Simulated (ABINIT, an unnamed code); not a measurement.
**BaS (Fm-3m): the gap against temperature**

Wanted: the electron-phonon correction to the gap of BaS (Fm-3m).

Calculated with ABINIT 10.8.3; DFT LDA, scalar-relativistic, plane waves, PseudoDojo norm-conserving pseudopotentials.

**1. The starting structure**

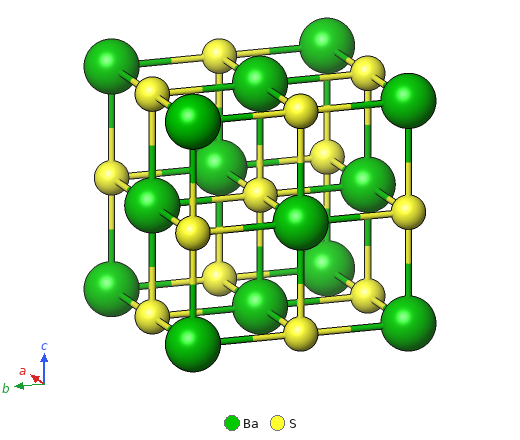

The starting structure, seen from a free direction (barium green, sulfur yellow). This picture shows the conventional cell, with its axes. Some periodic images of atoms are drawn too.

**2. A first look**

A first run with smearing and empty bands tells whether the crystal has a gap, which decides between fixed occupations and smearing later on.

Input file probe.abi:

```
# ground state
tolvrs 1.0d-08
prtden 1
prtwf 1
prtpot 1

# basis, mesh and filling
ecut 21.5
ngkpt 6 6 6
nshiftk 1
shiftk 0.0 0.0 0.0
istwfk *1
occopt 7
tsmear 0.005
nband 14
nstep 100
diemac 9.0
prtebands 0
prtgsr 0
useylm 1

# cell and atoms
acell 3*1.0 Angstrom
rprim 
    -3.19375 0.0 3.19375
    0.0 3.19375 3.19375
    -3.19375 3.19375 0.0
ntypat 2
znucl 56 16
natom 2
typat 1 2
xred 
    0.0 0.0 0.0
    0.5 0.5 0.5
pp_dirpath "./pseudo"
pseudos "Ba.upf, S.upf"
```

Run with:

```
OMP_NUM_THREADS=1 mpirun -n 2 abinit probe.abi > probe.log
```

Numbers of over 12 decimals in the logs are rounded to 6 here.

probe.abo, the main output file:

```text
[banners, grids, parts of the stress and lines that vanish by symmetry left out]
- input  file    -> probe.abi
- output file    -> probe.abo
- root for input  files -> probei
[...]
Symmetries : space group Fm -3 m (#225); Bravais cF (face-center cubic)
[...]
mpw =        2121          nfft =       46656          nkpt =          16
[...]
== DATASET  1 ==================================================================
[...]
cutoff_energies: {ecut:  21.5, pawecutdg:  -1.0, }
[...]
ETOT  1  -39.345344593814    -3.935E+01 4.409E-02 1.125E+02
 ETOT  2  -39.373072095242    -2.773E-02 2.278E-03 3.912E+01
 ETOT  3  -39.384068259974    -1.100E-02 1.071E-03 2.404E-01
 ETOT  4  -39.384136253538    -6.799E-05 2.402E-04 2.317E-03
 ETOT  5  -39.384136815227    -5.617E-07 3.534E-04 1.287E-04
 ETOT  6  -39.384136844930    -2.970E-08 1.518E-04 5.036E-06
 ETOT  7  -39.384136846261    -1.330E-09 1.280E-04 2.214E-07
 ETOT  8  -39.384136846319    -5.881E-11 9.633E-05 6.356E-10
 At SCF step    8       vres2   =  6.36E-10 < tolvrs=  1.00E-08 =>converged.
[...]
sigma(1 1)=  7.56328330E-05  sigma(3 2)=  0.00000000E+00
  sigma(2 2)=  7.56328330E-05  sigma(3 1)=  0.00000000E+00
  sigma(3 3)=  7.56328330E-05  sigma(2 1)=  0.00000000E+00
[...]
convergence: {deltae: -5.881E-11, res2:  6.356E-10, residm:  9.633E-05, diffor: null, }
etotal    :  -3.93841368E+01
[...]
sigma(1 1)=  7.56328330E-05  sigma(3 2)=  0.00000000E+00
  sigma(2 2)=  7.56328330E-05  sigma(3 1)=  0.00000000E+00
  sigma(3 3)=  7.56328330E-05  sigma(2 1)=  0.00000000E+00
[...]
- sigma(1 1)=  2.22519477E+00  sigma(3 2)=  0.00000000E+00
- sigma(2 2)=  2.22519477E+00  sigma(3 1)=  0.00000000E+00
- sigma(3 3)=  2.22519477E+00  sigma(2 1)=  0.00000000E+00
[...]
fcart     -0.0000000000E+00 -0.0000000000E+00 -0.0000000000E+00
           strten      7.5632832955E-05  7.5632832955E-05  7.5632832955E-05
================================================================================

[key lines of the parts left out:]
pressure_GPa:  -2.2252E+00
```

It took 15 s on 2 MPI ranks of Arm Neoverse N1, shared host.

Read from the output:

```yaml
volume_per_atom: 32.58 Å³
pressure: -2.225 GPa
gap_on_the_k_mesh: 1.948 eV
```

A gap of 1.9 eV opens on this mesh, so the crystal is taken as an insulator; the printed pressure holds the stress of the finite basis too.

**3. Relaxing the cell and atoms**

The harmonic expansion starts where the forces on the atoms vanish, and stress shifts the frequencies, so cell and atoms are relaxed with tight thresholds.

Input file relax.abi:

```
# relaxation
ionmov 2
optcell 2
ecutsm 0.5
dilatmx 1.08
ntime 40
tolmxf 1.0d-05
tolvrs 1.0d-14
prtwf 0
prtden 0
chksymtnons 0

# basis, mesh and filling
ecut 21.5
ngkpt 6 6 6
nshiftk 1
shiftk 0.0 0.0 0.0
istwfk *1
occopt 1
nband 8
nstep 100
diemac 9.0
prtebands 0
prtgsr 0
useylm 1

# cell and atoms
acell 3*1.0 Angstrom
rprim 
    -3.19375 0.0 3.19375
    0.0 3.19375 3.19375
    -3.19375 3.19375 0.0
ntypat 2
znucl 56 16
natom 2
typat 1 2
xred 
    0.0 0.0 0.0
    0.5 0.5 0.5
pp_dirpath "./pseudo"
pseudos "Ba.upf, S.upf"
```

Run with:

```
OMP_NUM_THREADS=1 mpirun -n 2 abinit relax.abi > relax.log
```

relax.abo, the main output file:

```text
[banners, grids, parts of the stress and lines that vanish by symmetry left out]
- input  file    -> relax.abi
- output file    -> relax.abo
- root for input  files -> relaxi
[...]
Symmetries : space group Fm -3 m (#225); Bravais cF (face-center cubic)
[...]
mpw =        2685          nfft =       64000          nkpt =          16
[...]
== DATASET  1 ==================================================================
[...]
cutoff_energies: {ecut:  21.5, pawecutdg:  -1.0, }
[...]
ETOT  1  -39.350242149665    -3.935E+01 1.703E-02 1.472E+02
 ETOT  2  -39.374218677286    -2.398E-02 1.903E-05 4.747E+01
 ETOT  3  -39.384059107911    -9.840E-03 1.590E-04 3.879E-01
 ETOT  4  -39.384126693788    -6.759E-05 1.904E-06 1.849E-03
 ETOT  5  -39.384126913612    -2.198E-07 1.350E-08 1.707E-04
[...]
At SCF step   11       vres2   =  8.22E-16 < tolvrs=  1.00E-14 =>converged.
[...]
sigma(1 1)=  7.43368837E-05  sigma(3 2)=  0.00000000E+00
  sigma(2 2)=  7.43368837E-05  sigma(3 1)=  0.00000000E+00
  sigma(3 3)=  7.43368837E-05  sigma(2 1)=  0.00000000E+00
[...]
convergence: {deltae:  5.969E-13, res2:  8.217E-16, residm:  3.946E-18, diffor: null, }
etotal    :  -3.93841269E+01
[...]
ETOT  1  -39.384291252373    -3.938E+01 8.222E-08 2.706E-01
[...]
At SCF step    9       vres2   =  1.08E-15 < tolvrs=  1.00E-14 =>converged.
[...]
sigma(1 1)=  6.50719930E-05  sigma(3 2)=  0.00000000E+00
  sigma(2 2)=  6.50719930E-05  sigma(3 1)=  0.00000000E+00
  sigma(3 3)=  6.50719930E-05  sigma(2 1)=  0.00000000E+00
[...]
convergence: {deltae: -6.466E-13, res2:  1.081E-15, residm:  4.032E-19, diffor: null, }
etotal    :  -3.93843316E+01
[...]
ETOT  1  -39.383310529213    -3.938E+01 7.579E-06 1.136E+01
[...]
At SCF step   10       vres2   =  4.32E-17 < tolvrs=  1.00E-14 =>converged.
[...]
sigma(1 1)= -5.80205249E-06  sigma(3 2)=  0.00000000E+00
  sigma(2 2)= -5.80205249E-06  sigma(3 1)=  0.00000000E+00
  sigma(3 3)= -5.80205249E-06  sigma(2 1)=  0.00000000E+00
[...]
convergence: {deltae:  3.482E-13, res2:  4.316E-17, residm:  1.985E-19, diffor: null, }
etotal    :  -3.93849304E+01
[...]
ETOT  1  -39.384924075790    -3.938E+01 5.264E-10 7.200E-02
[...]
At SCF step    9       vres2   =  1.38E-16 < tolvrs=  1.00E-14 =>converged.
[...]
sigma(1 1)=  3.57714565E-07  sigma(3 2)=  0.00000000E+00
  sigma(2 2)=  3.57714565E-07  sigma(3 1)=  0.00000000E+00
  sigma(3 3)=  3.57714565E-07  sigma(2 1)=  0.00000000E+00
[...]
convergence: {deltae:  4.476E-13, res2:  1.375E-16, residm:  1.312E-19, diffor: null, }
etotal    :  -3.93849345E+01
[...]
ETOT  1  -39.384934461400    -3.938E+01 2.150E-10 2.440E-04
[...]
ETOT  6  -39.384934496619     7.745E-13 6.346E-16 2.431E-12
 ETOT  7  -39.384934496619    -1.066E-13 5.671E-18 6.691E-15
 At SCF step    7       vres2   =  6.69E-15 < tolvrs=  1.00E-14 =>converged.
[...]
sigma(1 1)=  2.52777563E-09  sigma(3 2)=  0.00000000E+00
  sigma(2 2)=  2.52777563E-09  sigma(3 1)=  0.00000000E+00
  sigma(3 3)=  2.52777563E-09  sigma(2 1)=  0.00000000E+00
[...]
convergence: {deltae: -1.066E-13, res2:  6.691E-15, residm:  5.671E-18, diffor: null, }
etotal    :  -3.93849345E+01
[...]
At Broyd/MD step   5, gradients are converged :
[...]
sigma(1 1)=  2.52777563E-09  sigma(3 2)=  0.00000000E+00
  sigma(2 2)=  2.52777563E-09  sigma(3 1)=  0.00000000E+00
  sigma(3 3)=  2.52777563E-09  sigma(2 1)=  0.00000000E+00
[...]
- sigma(1 1)=  7.43697266E-05  sigma(3 2)=  0.00000000E+00
- sigma(2 2)=  7.43697266E-05  sigma(3 1)=  0.00000000E+00
- sigma(3 3)=  7.43697266E-05  sigma(2 1)=  0.00000000E+00
[...]
fcart     -0.0000000000E+00 -0.0000000000E+00 -0.0000000000E+00
           strten      2.5277756277E-09  2.5277756277E-09  2.5277756286E-09
================================================================================

[key lines of the parts left out:]
pressure_GPa:  -7.4370E-05
Total energy (etotal) [Ha]= -3.93849344966189E+01
```

Run time: 52 s. Hardware: 2 MPI ranks; 1.7 min of CPU time.

Step by step:

| step | energy less that of the first step (eV) | largest force (eV/Å) | volume (Å³) |
| --- | --- | --- | --- |
| 1 | 0.0000 | 0.0000 | 65.15 |
| 2 | -0.0056 | 0.0000 | 64.72 |
| 3 | -0.0219 | 0.0000 | 61.87 |
| 4 | -0.0220 | 0.0000 | 62.09 |
| 5 | -0.0220 | 0.0000 | 62.08 |

| conventional cell, symmetrised | before | after | change |
| --- | --- | --- | --- |
| a (Å) | 6.388 | 6.285 | -1.6 % |
| b (Å) | 6.388 | 6.285 | -1.6 % |
| c (Å) | 6.388 | 6.285 | -1.6 % |
| volume (Å³/atom) | 32.58 | 31.04 | -4.7 % |

Final coordinates:

```
Ba S
1.0
    -3.14267    0.00000    3.14267
     0.00000    3.14267    3.14267
    -3.14267    3.14267    0.00000
Ba S
1 1
Cartesian
  0.0000 0.0000 0.0000
  -3.1427 3.1427 3.1427
```

This step gave:

| Quantity | Value |
| --- | --- |
| volume per atom | 31.04 Å³ |
| pressure | -7.44e-5 GPa |

The volume changes by -4.7 % in this run and stands -4.7 % from the first cell.

**4. Self-consistent run for the response**

First-order wavefunctions inherit every error of the ground state, hence the very tight tolvrs.

Input file gs.abi:

```
# ground state
tolvrs 1.0d-16
prtden 1
prtwf 1
prtpot 1

# basis, mesh and filling
ecut 21.5
ngkpt 6 6 6
nshiftk 1
shiftk 0.0 0.0 0.0
istwfk *1
occopt 1
nband 8
nstep 100
diemac 9.0
prtebands 0
prtgsr 0
useylm 1

# cell and atoms
acell 3*1.0 Angstrom
rprim 
    -3.142673524 0.0 3.142673524
    0.0 3.142673524 3.142673524
    -3.142673524 3.142673524 0.0
ntypat 2
znucl 56 16
natom 2
typat 1 2
xred 
    0.0 0.0 0.0
    0.5 0.5 0.5
pp_dirpath "./pseudo"
pseudos "Ba.upf, S.upf"
```

Run with:

```
OMP_NUM_THREADS=1 mpirun -n 2 abinit gs.abi > gs.log
```

gs.abo, the main output file:

```text
[banners, grids, parts of the stress and lines that vanish by symmetry left out]
- input  file    -> gs.abi
- output file    -> gs.abo
- root for input  files -> gsi
[...]
Symmetries : space group Fm -3 m (#225); Bravais cF (face-center cubic)
[...]
mpw =        2012          nfft =       46656          nkpt =          16
[...]
== DATASET  1 ==================================================================
[...]
cutoff_energies: {ecut:  21.5, pawecutdg:  -1.0, }
[...]
ETOT  1  -39.353137093854    -3.935E+01 4.359E-02 1.036E+02
 ETOT  2  -39.376003329566    -2.287E-02 1.189E-04 3.252E+01
 ETOT  3  -39.384889067604    -8.886E-03 1.682E-04 2.336E-01
 ETOT  4  -39.384944392798    -5.533E-05 1.562E-06 1.435E-03
 ETOT  5  -39.384944631715    -2.389E-07 1.478E-08 1.180E-04
[...]
ETOT 10  -39.384944660893    -2.416E-13 4.578E-16 1.410E-15
 ETOT 11  -39.384944660893     3.837E-13 1.564E-17 2.087E-17
 At SCF step   11       vres2   =  2.09E-17 < tolvrs=  1.00E-16 =>converged.
[...]
sigma(1 1)=  1.34691649E-06  sigma(3 2)=  0.00000000E+00
  sigma(2 2)=  1.34691649E-06  sigma(3 1)=  0.00000000E+00
  sigma(3 3)=  1.34691649E-06  sigma(2 1)=  0.00000000E+00
[...]
convergence: {deltae:  3.837E-13, res2:  2.087E-17, residm:  1.564E-17, diffor: null, }
etotal    :  -3.93849447E+01
[...]
sigma(1 1)=  1.34691649E-06  sigma(3 2)=  0.00000000E+00
  sigma(2 2)=  1.34691649E-06  sigma(3 1)=  0.00000000E+00
  sigma(3 3)=  1.34691649E-06  sigma(2 1)=  0.00000000E+00
[...]
- sigma(1 1)=  3.96276513E-02  sigma(3 2)=  0.00000000E+00
- sigma(2 2)=  3.96276513E-02  sigma(3 1)=  0.00000000E+00
- sigma(3 3)=  3.96276513E-02  sigma(2 1)=  0.00000000E+00
[...]
fcart     -0.0000000000E+00 -0.0000000000E+00 -0.0000000000E+00
           strten      1.3469164916E-06  1.3469164916E-06  1.3469164916E-06
================================================================================

[key lines of the parts left out:]
pressure_GPa:  -3.9628E-02
```

Wall time 11 s (2 MPI ranks); 22 s of CPU time.

Read from the output:

```yaml
pressure: -0.03963 GPa
```

The cell stands at -0.040 GPa, close enough for phonons.

**5. The gap at rest**

Empty bands on the ground state's density check that the gap assumed so far is there in this cell.

Input file gap.abi:

```
# empty bands on the ground state's density
iscf -2
getden_filepath "gso_DEN"
tolwfr 1.0d-12
nbdbuf 2
prtwf 0

# basis, mesh and filling
ecut 21.5
ngkpt 6 6 6
nshiftk 1
shiftk 0.0 0.0 0.0
istwfk *1
occopt 1
nband 12
nstep 100
diemac 9.0
prtebands 0
prtgsr 0
useylm 1

# cell and atoms
acell 3*1.0 Angstrom
rprim 
    -3.142673524 0.0 3.142673524
    0.0 3.142673524 3.142673524
    -3.142673524 3.142673524 0.0
ntypat 2
znucl 56 16
natom 2
typat 1 2
xred 
    0.0 0.0 0.0
    0.5 0.5 0.5
pp_dirpath "./pseudo"
pseudos "Ba.upf, S.upf"
```

Run with:

```
OMP_NUM_THREADS=1 mpirun -n 2 abinit gap.abi > gap.log
```

gap.abo, the main output file:

```text
[banners, grids, parts of the stress and lines that vanish by symmetry left out]
- input  file    -> gap.abi
- output file    -> gap.abo
- root for input  files -> gapi
[...]
Symmetries : space group Fm -3 m (#225); Bravais cF (face-center cubic)
[...]
mpw =        2012          nfft =       46656          nkpt =          16
[...]
== DATASET  1 ==================================================================
[...]
cutoff_energies: {ecut:  21.5, pawecutdg:  -1.0, }
[...]
-outvars: echo values of variables after computation
            acell      1.8897261259E+00  1.8897261259E+00  1.8897261259E+00 Bohr
================================================================================
```

Elapsed: 9.4 s, on 2 MPI ranks.

Numbers from this step:

- gap on the k-mesh: 1.861 eV

In this cell the gap on the mesh is 1.9 eV, indirect (smallest direct 2.0 eV), so fixed occupations hold.

**6. Zone-centre response**

The derivative of the wavefunctions by k comes first, since the response to a field is built on it; then the field and the displacements that symmetry doesn't supply are solved at q = 0.

It reads the wavefunctions written in step 4.

Input file dfpt_gamma.abi:

```
ndtset 2

# common to the responses
getwfk_filepath "gso_WFK"
kptopt 2
nqpt 1
qpt 0.0 0.0 0.0
asr 0
chneut 0

# d/dk
rfelfd1 2
rfdir1 1 1 1
iscf1 -3
tolwfr1 1.0d-20

# displacements, field
rfphon2 1
rfatpol2 1 2
rfdir2 1 1 1
rfelfd2 3
getddk2 1
tolvrs2 1.0d-10
prtwf2 0
prtpot2 1

# basis, mesh and filling
ecut 21.5
ngkpt 6 6 6
nshiftk 1
shiftk 0.0 0.0 0.0
istwfk *1
occopt 1
nband 8
nstep 100
diemac 9.0
prtebands 0
prtgsr 0
useylm 1

# cell and atoms
acell 3*1.0 Angstrom
rprim 
    -3.142673524 0.0 3.142673524
    0.0 3.142673524 3.142673524
    -3.142673524 3.142673524 0.0
ntypat 2
znucl 56 16
natom 2
typat 1 2
xred 
    0.0 0.0 0.0
    0.5 0.5 0.5
pp_dirpath "./pseudo"
pseudos "Ba.upf, S.upf"
```

Run with:

```
OMP_NUM_THREADS=1 mpirun -n 2 abinit dfpt_gamma.abi > dfpt_gamma.log
```

dfpt_gamma.abo, the main output file:

```text
[banners, grids, parts of the stress and lines that vanish by symmetry left out]
- input  file    -> dfpt_gamma.abi
- output file    -> dfpt_gamma.abo
- root for input  files -> dfpt_gammai
[...]
DATASET    1 : space group Fm -3 m (#225); Bravais cF (face-center cubic)
[...]
nfft =       46656          nkpt =         112
[...]
DATASET    2 : space group Fm -3 m (#225); Bravais cF (face-center cubic)
[...]
nfft =       46656          nkpt =         112
[...]
== DATASET  1 ==================================================================
[...]
cutoff_energies: {ecut:  21.5, pawecutdg:  -1.0, }
[...]
- 16.00000   6.00000  180309                  znucl, zion, pspdat
[...]
Perturbation : derivative vs k along direction   1
[...]
-ETOT  1  -14.054119295999     -1.405E+01 1.026E-01 0.000E+00
 ETOT  2  -14.072737657128     -1.862E-02 3.717E-03 0.000E+00
 ETOT  3  -14.072923388804     -1.857E-04 5.854E-05 0.000E+00
 ETOT  4  -14.072927500815     -4.112E-06 4.258E-06 0.000E+00
 ETOT  5  -14.072927622981     -1.222E-07 8.287E-08 0.000E+00
[...]
At SCF step   15   max residual=  9.92E-21 < tolwfr=  1.00E-20 =>converged.
[...]
Perturbation : derivative vs k along direction   2
[...]
-ETOT  1  -14.054130889925     -1.405E+01 1.139E-01 0.000E+00
[...]
At SCF step   15   max residual=  9.92E-21 < tolwfr=  1.00E-20 =>converged.
[...]
Perturbation : derivative vs k along direction   3
[...]
-ETOT  1  -14.054119296319     -1.405E+01 1.026E-01 0.000E+00
[...]
At SCF step   15   max residual=  9.92E-21 < tolwfr=  1.00E-20 =>converged.
[...]
1        1       1.9917650733   -0.0000000000
     1        2      -0.9958825366    0.0000000000
     1        3      -0.9958825367   -0.0000000000
     2        1      -0.9958825366    0.0000000000
     2        2       1.9917650733   -0.0000000000
     2        3       0.9958825366   -0.0000000000
     3        1      -0.9958825367   -0.0000000000
     3        2       0.9958825366   -0.0000000000
     3        3       1.9917650733   -0.0000000000
[...]
== DATASET  2 ==================================================================
[...]
cutoff_energies: {ecut:  21.5, pawecutdg:  -1.0, }
[...]
Perturbation : displacement of atom   1   along direction   1
[...]
-ETOT  1   2.159680     -9.062E+02 1.838E+00 4.398E+02
[...]
At SCF step   10       vres2   =  1.75E-13 < tolvrs=  1.00E-10 =>converged.
[...]
Perturbation : displacement of atom   2   along direction   1
[...]
-ETOT  1   2.841061     -5.040E+02 2.991E+00 2.281E+03
[...]
At SCF step    9       vres2   =  1.43E-11 < tolvrs=  1.00E-10 =>converged.
[...]
Perturbation : homogeneous electric field along direction   1
[...]
-ETOT  1  -105.83415739366     -1.058E+02 6.031E+00 2.486E+04
[...]
ETOT  9  -119.05860344036     -5.893E-11 1.449E-12 3.686E-09
 ETOT 10  -119.05860344036     -1.307E-12 4.018E-14 2.513E-11
 At SCF step   10       vres2   =  2.51E-11 < tolvrs=  1.00E-10 =>converged.
[...]
Dielectric tensor, in cartesian coordinates,
[...]
1    4   1    4         5.2542354151        -0.0000000000
   1    4   2    4        -0.0000000000        -0.0000000000
   1    4   3    4        -0.0000000000        -0.0000000000
   2    4   1    4        -0.0000000000        -0.0000000000
   2    4   2    4         5.2542354151        -0.0000000000
   2    4   3    4         0.0000000000        -0.0000000000
   3    4   1    4        -0.0000000000        -0.0000000000
   3    4   2    4         0.0000000000        -0.0000000000
   3    4   3    4         5.2542354151        -0.0000000000
  Effective charges, in cartesian coordinates,
[...]
1    1   1    4         2.6465391046         0.0000000000
   2    1   1    4         0.0000000000         0.0000000000
   3    1   1    4        -0.0000000000         0.0000000000
   1    2   1    4        -2.6588524819         0.0000000000
   2    2   1    4         0.0000000000         0.0000000000
[...]
Effective charges, in cartesian coordinates,
[...]
2    4   1    2         0.0000000000         0.0000000000
   3    4   1    2         0.0000000000         0.0000000000
   1    4   2    2        -0.0000000000         0.0000000000
   2    4   2    2        -2.6588524169         0.0000000000
   3    4   2    2         0.0000000000         0.0000000000
   1    4   3    2         0.0000000000         0.0000000000
   2    4   3    2         0.0000000000         0.0000000000
   3    4   3    2        -2.6588524169         0.0000000000
  Phonon wavevector (reduced coordinates) :  0.00000  0.00000  0.00000
 Phonon energies in Hartree :
[...]
Phonon frequencies in cm-1    :
-  1.606904E-01  1.606906E-01  1.606915E-01  1.523390E+02  1.523390E+02
-  1.523390E+02
  Phonon at Gamma, with non-analyticity in the
[...]
Phonon energies in Hartree :
[...]
Phonon frequencies in cm-1    :
-  1.606904E-01  1.606906E-01  2.729479E-01  1.523390E+02  1.523390E+02
-  2.533025E+02
  Phonon at Gamma, with non-analyticity in the
[...]
Phonon energies in Hartree :
[...]
Phonon frequencies in cm-1    :
-  1.606904E-01  1.606915E-01  2.729474E-01  1.523390E+02  1.523390E+02
-  2.533025E+02
  Phonon at Gamma, with non-analyticity in the
[...]
Phonon energies in Hartree :
[...]
Phonon frequencies in cm-1    :
-  1.606906E-01  1.606915E-01  2.729473E-01  1.523390E+02  1.523390E+02
-  2.533025E+02
[...]
fcart2     0.0000000000E+00  0.0000000000E+00  0.0000000000E+00
           strten2     0.0000000000E+00  0.0000000000E+00  0.0000000000E+00
================================================================================
```

Wall time 4.5 min (2 MPI ranks).

Numbers from this step:

```
miss of the charge sum rule                                       : 0.01231 e
largest acoustic frequency at the zone centre before the sum rule : 0.16 cm⁻¹
highest optical zone-centre mode (no LO-TO term)                  : 152.3 cm⁻¹
lowest optical zone-centre mode                                   : 152.3 cm⁻¹
mean high-frequency dielectric constant                           : 5.254
largest Born charge in size (third of the trace)                  : 2.659 e
```

Born charge (rows field, columns displacement), before the sum rule (e), principal values of the symmetric part by kind of site:

| atom | atoms with these values | low | middle | high | mean |
| --- | --- | --- | --- | --- | --- |
| Ba1 | 1 | 2.65 | 2.65 | 2.65 | 2.65 |
| S2 | 1 | -2.66 | -2.66 | -2.66 | -2.66 |

In full for Ba1:

```
2.65 0.00 0.00
0.00 2.65 0.00
0.00 0.00 2.65
```

High-frequency dielectric tensor:

```
5.25 0.00 0.00
0.00 5.25 0.00
0.00 0.00 5.25
```

The acoustic modes at Γ come out as far as 0.2 cm⁻¹ from zero, where they should vanish, a small numerical error; the Born charges miss their sum rule by 0.012 e, which is good.

[end of part 1 of 5]

[Host names and launcher messages were left out of these logs when they were recorded.]

[Logs are printed without paths, hosts, clocks, repeated set-up lines and the standing remarks that a program may print on its own settings, such as how far it seeks lower states.]

[Hosts, paths, dates, database ids (printed as entryN), source tags and the programs' standing remarks are cut or masked in the printed files.]
